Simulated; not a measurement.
# How the atoms sit in Na₂Zn₂O₃

Na₂Zn₂O₃ in the tetragonal space group P4₃2₁2; a = 6.068 Å and c = 9.207 Å. Cell and atoms were relaxed with LDA.

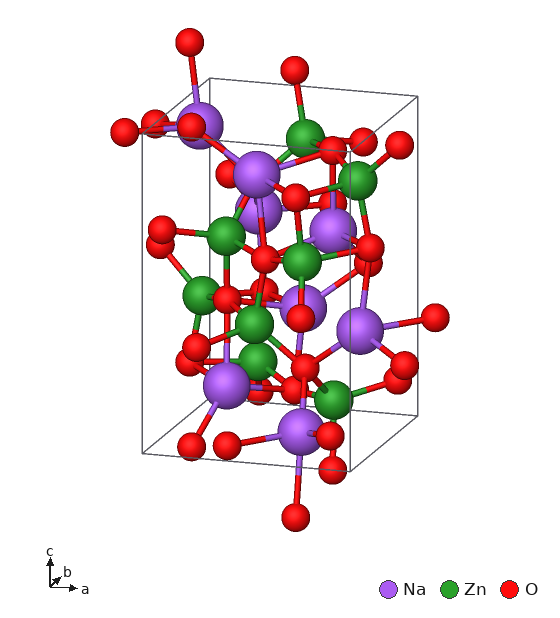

Thin lines mark the conventional cell. Atoms beyond the cell are drawn where they complete the neighbours of those inside.

Each Na has four O neighbours, three at 2.25–2.33 Å and one at 2.41 Å. Each Zn has four O neighbours, three at 1.88–1.95 Å and one at 2.04 Å. The bonds link all atoms into one three-dimensional net.

With 4 formula units in a cell of 339.0 Å³ the density is 4.40 g/cm³. Whether Na₂Zn₂O₃ takes this structure at room conditions isn't tested here.

Measured cost: 2 min on 4 threads of Arm Neoverse V2, shared host (cell relaxation, LDA, Na2Zn2O3, 28 atoms, k-mesh 5×5×3, cutoff 420 eV).
